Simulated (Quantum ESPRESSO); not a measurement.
# Infrared spectrum of KCl from first principles

Sylvite (KCl), cubic, space group Fm3̄m (No. 225), a = 6.075 Å. Zone-centre modes computed with LDA in Quantum ESPRESSO (a plane-wave cutoff of 980 eV and 6 × 6 × 6 k-points), at the computed lattice constants. Each line is drawn with a width of 10 cm⁻¹, chosen for the plot; the lines are those of transverse modes, and the longitudinal ones of polar modes lie higher.

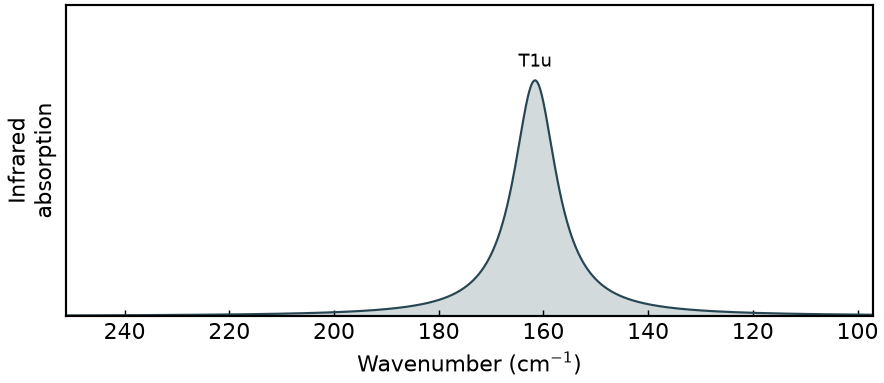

With two atoms in the primitive cell there are 3 optical modes. The two transverse ones lie at 161.6 cm⁻¹; the longitudinal one is lifted by its electric field.

Measured cost of this study's runs, whether or not they are used above (LDA, KCl, 2 atoms, k-mesh 6×6×6, cutoff 72 Ry), on shared hosts:

| program | run | hardware | wall time |
| --- | --- | --- | --- |
| Quantum ESPRESSO's pw.x | SCF | 2 MPI ranks of AMD EPYC 9R14 (Zen 4) | 5.4 s |
| Quantum ESPRESSO's ph.x | phonons by linear response | 2 MPI ranks of AMD EPYC 9R14 (Zen 4) | 3.5 min |
| Quantum ESPRESSO's dynmat.x | zone-centre modes, IR and Raman | 1 thread of AMD EPYC 9R14 (Zen 4) | 0.66 s |

Each time is that of one step. Some steps read the files of earlier runs, which need not all be listed here.

[This study's Quantum ESPRESSO runs used a patched development version (8.0dev).]
